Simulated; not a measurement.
# NaPt: which structure is lowest, part 2 of 4

Aim: relax 2 candidate structures of NaPt by the same steps and rank them by energy.

DFT r2SCAN, scalar-relativistic, plane waves, PAW.

## Step 4: Variant: pseudopotentials.kind paw, pseudopotentials.source jth

Input file input.yaml:

```yaml
crystal:
  lattice:
    - [2.8107302186, 0.0, 0.0]
    - [-1.4053651093, 2.4341637725, 0.0]
    - [0.0, 0.0, 4.8272102443]
  atoms:
    - { symbol: Na, position: [0.6666666667, 0.3333333333, 0.5] }
    - { symbol: Pt, position: [0.3333333333, 0.6666666667, 0.0] }
basis:
  ecutwfc: 500
kpoints:
  mp_grid: { grid: [24, 24, 12] }
hamiltonian:
  xc: r2scan
  pseudopotentials: { kind: paw, source: jth }
scf:
  occupations: { method: gaussian, width: 0.1 }
output:
  forces: true
  eigenvalues: true
  stress: true
```

Command:

```bash
$ dft run input.yaml --threads 1 --pin off --max-ram 2560MiB --backend cpu --events-out ev --progress --plain --runs-dir out
```

The log of the run, cut to the lines that bear on the results:

```text
Warning: basis.ecutwfc = 500 eV is below the records' recommended 1440 eV, and the density's cutoff is lower with it unless basis.ecutrho_ratio is high enough to keep the records' density cutoff: compare with a run at a higher cutoff
Warning: <dir> the checks of this Na dataset prove no rule for summing its radial tables, as where they were carried onto another mesh than they were made on, and Gregory's rule is taken, under which a leading mesh point left out moves its sums only by what lay on the interval it spanned. [...]
Warning: <dir> the checks of this Pt dataset prove no rule for summing its radial tables, as where they were carried onto another mesh than they were made on, and Gregory's rule is taken, under which a leading mesh point left out moves its sums only by what lay on the interval it spanned. [...]
Warning: RAYON_NUM_THREADS=1 ignored (pool sized by the plan → 1); use --threads N
[...]
SCF iter   9: F=-11670.717472 eV  HF=-11670.717472 eV  |F-HF|=2.17e-8  |Δ(HF+E_count)|=   5.98e-8  Δρ=1.17e-5  dr2=3.54e-8  dr2_τ=1.57e-8  ethr=5.26e-10  ⟨swp⟩=10.6  Hψ=38235  notcnv=0
[...]
SCF converged after 9 iterations
Free energy (F): -11670.717472 eV
[...]
E sigma→0 (E₀):  -11670.715547 eV
Entropy (-TS):   -0.003850 eV (-1.925 meV/atom)
Fermi energy:    10.864819 eV
[...]
--- Forces (eV/Å), atoms counted from 1 ---
  atom   1  Na     0.00000000    -0.00000000     0.00000000
  atom   2  Pt     0.00000000     0.00000000     0.00000000
[...]
--- Stress (GPa, compression-positive) ---
        0.878708       0.000000       0.000000
        0.000000       0.878708       0.000000
        0.000000       0.000000       0.492263
  P = ⅓ Tr σ = 0.7499 GPa (7.499 kbar)
--- Band table (eV; the first three rows and the last of 427) ---
  k-point 0: bands = ["-44.3763", "-14.7047", "-14.6896", "-14.6896", "2.9187", "6.3208", "7.9136", "7.9136", "9.9390", "9.9390", "11.3340", "15.2254", "27.9554", "29.3394"]
[...]
```

Wall time 57 s (1 thread of Intel Xeon Platinum 8259CL at 2.50GHz (Skylake/Cascade Lake), shared host); peak memory 0.67 GiB.

```csv
run,ending,energy change,pressure (GPa),gap (eV),force (eV/Å),cycles,time
step 3,converged,-,0.0,0.00,0.00,-,5.1 min
variant,converged,not comparable,0.7,0.00,0.00,9,57 s
```

After a change of potentials the difference of the totals has no physical meaning; the pressure goes from 0.0 to 0.7 GPa. The cutoff is far under what these potentials recommend, so these values carry a basis error that can be large.

## Step 5: Candidate B: caesium chloride type (Pm-3m, No. 221)

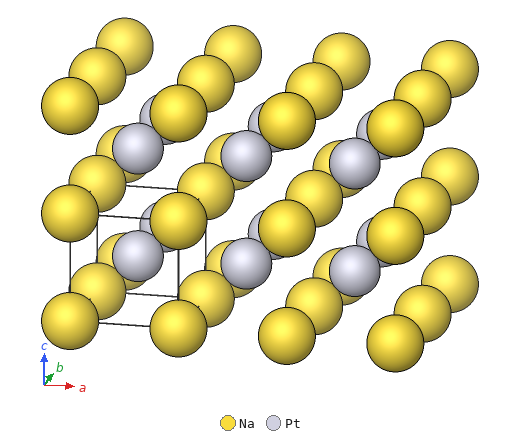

The start of candidate B, seen slightly off an axis (sodium yellow, platinum light grey); 3×2×2 cells, with atoms on the faces drawn twice.

```cif
data_structure
_symmetry_space_group_name_H-M 'Pm-3m'
_symmetry_Int_Tables_number 221
_cell_length_a 3.2684
_cell_length_b 3.2684
_cell_length_c 3.2684
_cell_angle_alpha 90.000
_cell_angle_beta 90.000
_cell_angle_gamma 90.000
_cell_volume 34.91
loop_
_atom_site_label
_atom_site_type_symbol
_atom_site_symmetry_multiplicity
_atom_site_Wyckoff_symbol
_atom_site_fract_x
_atom_site_fract_y
_atom_site_fract_z
_atom_site_occupancy
Na1 Na 1 a 0.00000 0.00000 0.00000 1
Pt1 Pt 1 b 0.50000 0.50000 0.50000 1
```

## Step 6: Quick check of gap, pressure and forces (candidate B)

Input file input.yaml:

```yaml
crystal:
  lattice:
    - [3.2683831236, 0.0, 0.0]
    - [0.0, 3.2683831236, 0.0]
    - [0.0, 0.0, 3.2683831236]
  atoms:
    - { symbol: Na, position: [0.0, 0.0, 0.0] }
    - { symbol: Pt, position: [0.5, 0.5, 0.5] }
basis:
  ecutwfc: 500
kpoints:
  mp_grid: { grid: [6, 6, 6] }
hamiltonian:
  xc: r2scan
scf:
  occupations: { method: gaussian, width: 0.1 }
  lower_state_search: "off"
output:
  forces: true
  stress: true
  eigenvalues: true
```

Command:

```bash
$ dft run input.yaml --threads 1 --pin off --max-ram 2560MiB --backend cpu --events-out ev --progress --plain --runs-dir out
```

The log of the run, cut to the lines that bear on the results:

```text
Warning: RAYON_NUM_THREADS=1 ignored (pool sized by the plan → 1); use --threads N
[...]
Pseudopotentials: kind: paw
Pseudopotential: Na, paw, valence charge 9, recommended cutoff 500 eV (meta_gga), Na.paw
Pseudopotential: Pt, paw, valence charge 18, recommended cutoff 500 eV (meta_gga), Pt.paw
Functional definition: r2SCAN
[...]
Crystal: 2 atoms, lattice volume = 34.914 Å³
[...]
  atom   2  Pt     0.00000000     0.00000000     0.00000000
[...]
--- Stress (GPa, compression-positive) ---
       -2.666467      -0.000000       0.000000
        0.000000      -2.666467       0.000000
        0.000000       0.000000      -2.666467
  P = ⅓ Tr σ = -2.6665 GPa (-26.665 kbar)
--- Band table (eV; the first three rows and the last of 20) ---
  k-point 0: bands = ["-87.7631", "-41.7097", "-41.4020", "-41.4020", "-41.4020", "-12.1279", "-12.1279", "-12.1279", "5.2629", "8.1335", "8.1335", "10.3491", "10.3491", "10.3491", "21.0916", "21.0916", "21.0916", "24.4889"]
[...]
```

Run time: 4 s. Hardware: 1 thread of Intel Xeon Platinum 8259CL at 2.50GHz (Skylake/Cascade Lake), shared host; peak memory 0.39 GiB.

Read-out: pressure -2.7 GPa, largest force 0.00 eV/Å, gap on this mesh none (metal). The gap decides the next run's mesh: 18×18×18 points.

## Step 7: The relaxation (candidate B)

Edit input.yaml of step 6 so:

```diff
@@ -11,3 +11,3 @@
 kpoints:
-  mp_grid: { grid: [6, 6, 6] }
+  mp_grid: { grid: [18, 18, 18] }
 hamiltonian:
@@ -16,3 +16,2 @@
   occupations: { method: gaussian, width: 0.1 }
-  lower_state_search: "off"
 output:
@@ -21 +20,6 @@
   eigenvalues: true
+relax:
+  adjacent_minimum: "off"
+  f_tol: 0.01
+  max_steps: 80
+  cell: { stress_tol: 0.05 }
```

Command:

```bash
$ dft run input.yaml --threads 1 --pin off --max-ram 2560MiB --backend cpu --events-out ev --progress --plain --runs-dir out
```

The log of the run:

```text
Warning: RAYON_NUM_THREADS=1 ignored (pool sized by the plan → 1); use --threads N
Engine: dft, x86_64-unknown-linux-gnu
Pseudopotentials: kind: paw
Pseudopotential: Na, paw, valence charge 9, recommended cutoff 500 eV (meta_gga), Na.paw
Pseudopotential: Pt, paw, valence charge 18, recommended cutoff 500 eV (meta_gga), Pt.paw
Functional definition: r2SCAN
  parameter k0 = 0.174
  parameter k1 = 0.065
  parameter a1 = 4.9479
  exchange = r2scan_x(k0 = k0, k1 = k1, a1 = a1)
  correlation = r2scan_c
Crystal: 2 atoms, lattice volume = 34.914 Å³
Basis set: ecut = 500 eV, 895 PW (Γ), exchange–correlation on 96×96×96 points (64 copies of the dense FFT grid, shifted against one another)
Bands: 18, of which v1, the nominal top of the filled ones, is band 14 counted from 1 (13 counted from 0)
Symmetry: 48 space group operations
Space group: Pm-3m (ITA 221), of the structure as read, at distance tolerance 3.3e-5 Å
k-points: 220 of 5832
Non-local potential: Na, projectors of the file, l = 0: 3, l = 1: 2, l = 2: 1
Non-local potential: Pt, projectors of the file, l = 0: 3, l = 1: 2, l = 2: 2, l = 3: 1
PAW form: soft (Blöchl's): semilocal exchange-correlation on the pseudo side does not see the compensation charge
PAW frozen core: Na, regenerated for the run's functional (the file was generated under x = pbe(κ = 0.804, μ = 0.2195149727645171), c = pbe(β = 0.06672455060314922))
PAW frozen core: Pt, regenerated for the run's functional (the file was generated under x = pbe(κ = 0.804, μ = 0.2195149727645171), c = pbe(β = 0.06672455060314922))
PAW one-centre angular grid: Na, 302 points (default); XC on 339 of its mesh's 2595 points in the sphere
PAW one-centre angular grid: Pt, 590 points (default); XC on 160 Gauss nodes
Initial density: superposition of atomic densities (neutral atoms: chi_scale 0, normalization atom), corrected by the library's trained network
Initial wavefunctions: pseudopotential atomic-orbital guess
Functional: x = r2scan, c = r2scan; τ floored in thin density (d = 2e-4 eV/Å³)
SCF iter   1: F=—  HF=-14025.095508 eV  |F-HF|=—  |Δ(HF+E_count)|=         —  Δρ=1.71e-2  dr2=1.20e-1  dr2_τ=1.41e-2  ethr=1.77e-3  ⟨swp⟩=5.1  Hψ=17213  notcnv=0
preconditioner: auto → none  [metal: Δε(μ)=0.016 eV  Ē_g=17.448 eV  σ=0.100 eV  W_gap=0.09  n_scr=6 (ndim 8)  ℏωp=25.9 eV  f_vac=0.000  D(μ)=1.01/eV (n_scr^D=6)  sad-step TF]
SCF iter   2: F=—  HF=-14025.093542 eV  |F-HF|=—  |Δ(HF+E_count)|=   1.97e-3  Δρ=5.59e-3  dr2=1.49e-2  dr2_τ=3.10e-3  ethr=4.46e-4  ⟨swp⟩=2.0  Hψ=6671  notcnv=0  defer=87
SCF iter   3: F=—  HF=-14025.093531 eV  |F-HF|=—  |Δ(HF+E_count)|=   1.12e-5  Δρ=1.80e-3  dr2=7.83e-4  dr2_τ=1.19e-4  ethr=5.51e-5  ⟨swp⟩=2.0  Hψ=5388  notcnv=0  defer=87
SCF iter   4: F=—  HF=-14025.093766 eV  |F-HF|=—  |Δ(HF+E_count)|=   2.36e-4  Δρ=4.28e-4  dr2=7.28e-5  dr2_τ=7.18e-6  ethr=2.90e-6  ⟨swp⟩=2.0  Hψ=6334  notcnv=0  defer=87
SCF iter   5: F=—  HF=-14025.093761 eV  |F-HF|=—  |Δ(HF+E_count)|=   5.57e-6  Δρ=1.48e-4  dr2=4.33e-6  dr2_τ=4.99e-7  ethr=2.70e-7  ⟨swp⟩=2.0  Hψ=5694  notcnv=0  defer=87
SCF iter   6: F=—  HF=-14025.093763 eV  |F-HF|=—  |Δ(HF+E_count)|=   2.77e-6  Δρ=2.69e-5  dr2=2.39e-7  dr2_τ=3.35e-8  ethr=1.60e-8  ⟨swp⟩=2.8  Hψ=6361  notcnv=0  defer=87
SCF iter   7: F=-14025.093763 eV  HF=-14025.093763 eV  |F-HF|=1.72e-9  |Δ(HF+E_count)|=   4.18e-8  Δρ=4.22e-6  dr2=3.47e-9  dr2_τ=2.80e-10  ethr=3.70e-10  ⟨swp⟩=6.2  Hψ=16907  notcnv=0
SCF 1 converged in 7 iterations: F = -14025.093763 eV  dr2 = 3.47e-9
relax step   1: F+E_penalty+E_count = -14025.09376333 eV  Δ(F+E_penalty+E_count) = +0.000e0 eV  max|allowed force component| = 4.444e-29 eV/Å  Δτ_max = 0.0000 Å  P = -1.923 GPa  Ω = 34.914 Å³  (7 SCF iters, dr2 threshold 1.00e-7 eV, accepted)
Crystal: 2 atoms, lattice volume = 33.659 Å³
Basis set: ecut = 500 eV, 847 PW (Γ), exchange–correlation on 96×96×96 points (64 copies of the dense FFT grid, shifted against one another)
Initial density: handed on by an earlier stage of this run
Initial wavefunctions: those handed on with the density
iter 1 solved again at ethr=4.16e-5 eV; its pass at ethr=3.10e-3 eV (dr2=1.12e-2 eV) is discarded
SCF iter   1: F=—  HF=-14025.049010 eV  |F-HF|=—  |Δ(HF+E_count)|=         —  Δρ=5.00e-3  dr2=1.05e-2  dr2_τ=4.21e-2  ethr=4.16e-5  ⟨swp⟩=1.0  Hψ=21883  notcnv=0
preconditioner: auto → none  [metal: Δε(μ)=0.001 eV  Ē_g=17.653 eV  σ=0.100 eV  W_gap=0.01  n_scr=6 (ndim 8)  ℏωp=26.4 eV  f_vac=0.000  D(μ)=0.94/eV (n_scr^D=6)]
SCF iter   2: F=—  HF=-14025.102517 eV  |F-HF|=—  |Δ(HF+E_count)|=   5.35e-2  Δρ=5.11e-3  dr2=1.07e-2  dr2_τ=1.92e-3  ethr=3.88e-5  ⟨swp⟩=2.0  Hψ=7470  notcnv=0
SCF iter   3: F=—  HF=-14025.099988 eV  |F-HF|=—  |Δ(HF+E_count)|=   2.53e-3  Δρ=1.05e-3  dr2=2.32e-4  dr2_τ=3.75e-5  ethr=3.88e-5  ⟨swp⟩=1.8  Hψ=4936  notcnv=0
SCF iter   4: F=—  HF=-14025.100046 eV  |F-HF|=—  |Δ(HF+E_count)|=   5.87e-5  Δρ=7.97e-4  dr2=2.48e-4  dr2_τ=1.67e-5  ethr=8.60e-7  ⟨swp⟩=2.0  Hψ=6664  notcnv=0
SCF iter   5: F=—  HF=-14025.100007 eV  |F-HF|=—  |Δ(HF+E_count)|=   3.92e-5  Δρ=4.29e-4  dr2=7.08e-5  dr2_τ=1.71e-6  ethr=8.60e-7  ⟨swp⟩=1.0  Hψ=3968  notcnv=0
SCF iter   6: F=—  HF=-14025.099998 eV  |F-HF|=—  |Δ(HF+E_count)|=   9.69e-6  Δρ=1.88e-4  dr2=1.35e-5  dr2_τ=4.84e-7  ethr=2.62e-7  ⟨swp⟩=1.1  Hψ=4009  notcnv=0
SCF iter   7: F=—  HF=-14025.099995 eV  |F-HF|=—  |Δ(HF+E_count)|=   2.54e-6  Δρ=5.42e-5  dr2=1.12e-6  dr2_τ=4.68e-8  ethr=5.00e-8  ⟨swp⟩=2.1  Hψ=4684  notcnv=0
SCF iter   8: F=-14025.099995 eV  HF=-14025.099995 eV  |F-HF|=2.41e-8  |Δ(HF+E_count)|=   2.28e-7  Δρ=9.12e-6  dr2=3.06e-8  dr2_τ=1.48e-9  ethr=7.41e-10  ⟨swp⟩=3.0  Hψ=14558  notcnv=0
SCF 2 converged in 8 iterations: F = -14025.099995 eV  dr2 = 3.06e-8
relax step   2: F+E_penalty+E_count = -14025.09999471 eV  Δ(F+E_penalty+E_count) = -6.231e-3 eV  max|allowed force component| = 2.958e-29 eV/Å  Δτ_max = 0.0000 Å  P = +0.512 GPa  Ω = 33.659 Å³  energy of the carried Pulay correction = +3.417e-4 eV  (8 SCF iters, dr2 threshold 2.00e-7 eV, accepted)
Crystal: 2 atoms, lattice volume = 33.915 Å³
iter 1 solved again at ethr=1.59e-6 eV; its pass at ethr=3.10e-3 eV (dr2=4.30e-4 eV) is discarded
SCF iter   1: F=—  HF=-14025.098019 eV  |F-HF|=—  |Δ(HF+E_count)|=         —  Δρ=1.12e-3  dr2=5.23e-4  dr2_τ=1.82e-3  ethr=1.59e-6  ⟨swp⟩=2.2  Hψ=20603  notcnv=0
preconditioner: auto → none  [metal: Δε(μ)=0.017 eV  Ē_g=17.540 eV  σ=0.100 eV  W_gap=0.09  n_scr=6 (ndim 8)  ℏωp=26.3 eV  f_vac=0.000  D(μ)=0.97/eV (n_scr^D=6)]
SCF iter   2: F=—  HF=-14025.100457 eV  |F-HF|=—  |Δ(HF+E_count)|=   2.44e-3  Δρ=1.22e-3  dr2=6.19e-4  dr2_τ=1.06e-4  ethr=1.59e-6  ⟨swp⟩=2.0  Hψ=6483  notcnv=0
SCF iter   3: F=—  HF=-14025.100313 eV  |F-HF|=—  |Δ(HF+E_count)|=   1.43e-4  Δρ=3.12e-4  dr2=2.79e-5  dr2_τ=2.53e-6  ethr=1.59e-6  ⟨swp⟩=2.0  Hψ=4872  notcnv=0
SCF iter   4: F=—  HF=-14025.100309 eV  |F-HF|=—  |Δ(HF+E_count)|=   4.27e-6  Δρ=2.23e-4  dr2=1.93e-5  dr2_τ=1.36e-6  ethr=1.03e-7  ⟨swp⟩=2.0  Hψ=6482  notcnv=0
SCF iter   5: F=—  HF=-14025.100306 eV  |F-HF|=—  |Δ(HF+E_count)|=   3.09e-6  Δρ=1.19e-4  dr2=5.35e-6  dr2_τ=1.38e-7  ethr=7.13e-8  ⟨swp⟩=1.0  Hψ=3960  notcnv=0
SCF iter   6: F=—  HF=-14025.100305 eV  |F-HF|=—  |Δ(HF+E_count)|=   9.01e-7  Δρ=5.22e-5  dr2=1.02e-6  dr2_τ=3.92e-8  ethr=1.98e-8  ⟨swp⟩=1.2  Hψ=4017  notcnv=0
SCF iter   7: F=-14025.100305 eV  HF=-14025.100305 eV  |F-HF|=3.41e-8  |Δ(HF+E_count)|=   1.98e-7  Δρ=1.08e-5  dr2=4.31e-8  dr2_τ=1.59e-9  ethr=7.41e-10  ⟨swp⟩=3.0  Hψ=14560  notcnv=0
SCF 3 converged in 7 iterations: F = -14025.100305 eV  dr2 = 4.31e-8
relax step   3: F+E_penalty+E_count = -14025.10030458 eV  Δ(F+E_penalty+E_count) = -3.099e-4 eV  max|allowed force component| = 1.568e-29 eV/Å  Δτ_max = 0.0000 Å  P = -0.032 GPa  Ω = 33.915 Å³  energy of the carried Pulay correction = +2.709e-4 eV  (7 SCF iters, dr2 threshold 2.00e-7 eV, accepted)
Initial wavefunctions: pseudopotential atomic-orbital guess (no wavefunctions were taken with the density)
iter 1 solved again at ethr=4.62e-9 eV; its pass at ethr=3.10e-3 eV (dr2=1.25e-6 eV) is discarded
SCF iter   1: F=—  HF=-14025.100053 eV  |F-HF|=—  |Δ(HF+E_count)|=         —  Δρ=5.51e-5  dr2=1.79e-7  dr2_τ=1.45e-6  ethr=4.62e-9  ⟨swp⟩=3.8  Hψ=29753  notcnv=0
preconditioner: auto → none  [metal: Δε(μ)=0.017 eV  Ē_g=17.550 eV  σ=0.100 eV  W_gap=0.09  n_scr=6 (ndim 8)  ℏωp=26.3 eV  f_vac=0.000  D(μ)=0.97/eV (n_scr^D=6)]
SCF iter   2: F=—  HF=-14025.100053 eV  |F-HF|=—  |Δ(HF+E_count)|=   2.60e-7  Δρ=2.89e-5  dr2=7.37e-8  dr2_τ=4.83e-8  ethr=6.62e-10  ⟨swp⟩=2.0  Hψ=6920  notcnv=0
SCF iter   3: F=—  HF=-14025.100053 eV  |F-HF|=—  |Δ(HF+E_count)|=   2.67e-8  Δρ=1.58e-5  dr2=1.91e-8  dr2_τ=1.78e-8  ethr=2.73e-10  ⟨swp⟩=2.0  Hψ=5117  notcnv=0
SCF iter   4: F=—  HF=-14025.100053 eV  |F-HF|=—  |Δ(HF+E_count)|=   1.66e-8  Δρ=4.76e-6  dr2=1.28e-9  dr2_τ=1.59e-9  ethr=7.07e-11  ⟨swp⟩=2.3  Hψ=5636  notcnv=0
SCF iter   5: F=—  HF=-14025.100053 eV  |F-HF|=—  |Δ(HF+E_count)|=   2.19e-9  Δρ=6.46e-7  dr2=3.93e-11  dr2_τ=2.99e-11  ethr=4.75e-12  ⟨swp⟩=2.5  Hψ=6349  notcnv=0
SCF iter   6: F=-14025.100053 eV  HF=-14025.100053 eV  |F-HF|=1.27e-11  |Δ(HF+E_count)|=  6.00e-11  Δρ=4.34e-8  dr2=8.95e-14  dr2_τ=1.55e-13  ethr=1.00e-12  ⟨swp⟩=5.0  Hψ=14967  notcnv=0
SCF 4 converged in 6 iterations: F = -14025.100053 eV  dr2 = 8.95e-14
relax step   4: F+E_penalty+E_count = -14025.10005323 eV  Δ(F+E_penalty+E_count) = +2.513e-4 eV  max|allowed force component| = 1.134e-30 eV/Å  Δτ_max = 0.0000 Å  P = -0.038 GPa  Ω = 33.915 Å³  stress off target by 3.82e-2 GPa  SCF on the basis re-selected at this cell (its energy is not comparable with the rows above)  (6 SCF iters)
basis re-selected at this cell: Δ(F+E_penalty+E_count) = +2.513e-4 eV, ΔP = -0.007 GPa vs the last step (what re-selecting the basis moved, of the pressure what is left beyond the Pulay correction that the steps carried, after the strain that the cell walked since its last selection, with what the two solves' SCF thresholds leave and, on support functions, any second-order correction that the steps lacked; it is no measure of the basis error at this ecutwfc). This SCF's stress stands 3.82e-2 GPa from its target on what of the cell is left free (relax.cell.stress_tol is 5.00e-2 GPa) and its largest allowed force component is 1.13e-30 eV/Å (relax.f_tol is 1.00e-2 eV/Å): within both
SCF converged after 6 iterations
Free energy (F): -14025.100053 eV
Harris-Foulkes:  -14025.100053 eV  (|F-HF|=1.27e-11)
Internal energy: -14025.095208 eV  (E = F + TS)
E sigma→0 (E₀):  -14025.097630 eV
Entropy (-TS):   -0.004846 eV (-2.423 meV/atom)
Fermi energy:    11.611174 eV
--- Per-component energies (eV) ---
  E_band       = -466.501007
  E_kinetic    = 762.146974
  E_local      = -3045.803957  (includes V_loc(G=0)·N_el)
  E_nonlocal   = 320.652534
  E_hartree    = 1107.332122
  E_xc         = -286.629628
  E_vxc        = -392.635146  (∫ρ·V_xc dr)
  E_paw        = -9748.661582  (= ΣΔE_a)
  E_vpaw       = -352.245867  (= ΣTr[D̂ρ^β])
  E_aug_tail   = 0.000147  (compensation charges beyond the density's cutoff)
  E_vtau       = 26.720065  (kinetic-family band-sum trace: ∫τ·v_τ [+ j·A + Jᵃ·Aᵃ] dr)
  E_ewald      = -3133.874056
  E_core_change = -0.257762  (= ΣΔE_core)
  E_smearing   = -0.004846  (= −TS)
  E_closure    = -0.000000  (closes the sum)
  Σ components = -14025.100053   (vs F -14025.100053, Δ=0.00e0)
--- Forces (eV/Å), atoms counted from 1 ---
  atom   1  Na     0.00000000    -0.00000000    -0.00000000
  atom   2  Pt    -0.00000000     0.00000000     0.00000000
  max |Σ_I F_I| component: 2.02e-30 eV/Å
--- Stress (GPa, compression-positive) ---
       -0.038240      -0.000000       0.000000
       -0.000000      -0.038240      -0.000000
        0.000000      -0.000000      -0.038240
  P = ⅓ Tr σ = -0.0382 GPa (-0.382 kbar)
--- Band table (eV; the first three rows and the last of 220) ---
  k-point 0: bands = ["-87.2348", "-41.2345", "-40.8834", "-40.8834", "-40.8834", "-11.6528", "-11.6528", "-11.6528", "5.6085", "8.5265", "8.5265", "10.8719", "10.8719", "10.8719", "21.7481", "21.7481", "21.7481", "25.1690"]
  k-point 1: bands = ["-87.2348", "-41.2350", "-40.8841", "-40.8833", "-40.8833", "-11.6560", "-11.6527", "-11.6527", "5.6635", "8.5357", "8.5593", "10.8455", "10.8455", "10.8749", "21.2849", "21.8118", "21.8118", "25.0969"]
  k-point 2: bands = ["-87.2347", "-41.2365", "-40.8862", "-40.8830", "-40.8830", "-11.6651", "-11.6524", "-11.6524", "5.8247", "8.5624", "8.6580", "10.7704", "10.7704", "10.8834", "20.2619", "21.9958", "21.9958", "24.8936"]
  k-point 219: bands = ["-87.2313", "-41.2210", "-40.9222", "-40.9222", "-40.9222", "-11.7273", "-11.7273", "-11.7273", "8.8972", "8.8972", "8.8972", "11.8350", "11.8350", "16.5322", "16.5322", "16.5322", "17.5965", "23.5413"]
--- Relaxed structure (3 steps of the walk, 3 accepted, 1 SCFs on fresh bases) ---
  F+E_penalty+E_count = -14025.10005323 eV   max|allowed force component| = 1.134e-30 eV/Å   (the final SCF, on the basis selected at the relaxed cell)
  cell:  # Å, volume = 33.9150 Å³
    - [3.236909254033193, -6.419766481290789e-35, 0.0]
    - [-3.2098832406453937e-34, 3.236909254033193, -1.6049416203226964e-34]
    - [2.5679065925163148e-34, -1.6049416203226964e-34, 3.236909254033193]
  atoms:
    - { symbol: Na, position: [3.92840510950865e-34, 1.5713620438037548e-34, 2.3570430657050964e-34] }
    - { symbol: Pt, position: [0.5, 0.5, 0.5] }
```

Run time: 69 s. Hardware: 1 thread of Intel Xeon Platinum 8259CL at 2.50GHz (Skylake/Cascade Lake), shared host; peak memory 0.56 GiB.

Step by step:

| step | energy from step 1 (eV/cell) | largest force component (eV/Å) | pressure (GPa) | volume (Å³) |
| --- | --- | --- | --- | --- |
| 1 | 0.0000 | 0.0000 | -1.92 | 34.91 |
| 2 | -0.0062 | 0.0000 | 0.51 | 33.66 |
| 3 | -0.0065 | 0.0000 | -0.03 | 33.91 |
| 4 | -0.0063 | 0.0000 | -0.04 | 33.91 |

Step 1 is the start. Step 4 repeats the geometry before it on a plane-wave basis chosen anew for that cell, so its energy need not be comparable with the rows above.

|  | before | after | change |
| --- | --- | --- | --- |
| a (Å) | 3.268 | 3.237 | -1.0 % |
| b (Å) | 3.268 | 3.237 | -1.0 % |
| c (Å) | 3.268 | 3.237 | -1.0 % |
| volume (Å³/atom) | 17.46 | 16.96 | -2.9 % |
| shortest distance (Å) | 2.831 | 2.803 | -1.0 % |
| space group (0.01 Å) | Pm-3m | Pm-3m | same |

The run keeps the 48 symmetry operations of the start, so it could not have lowered the symmetry.

(Continued in part 3 of 4.)
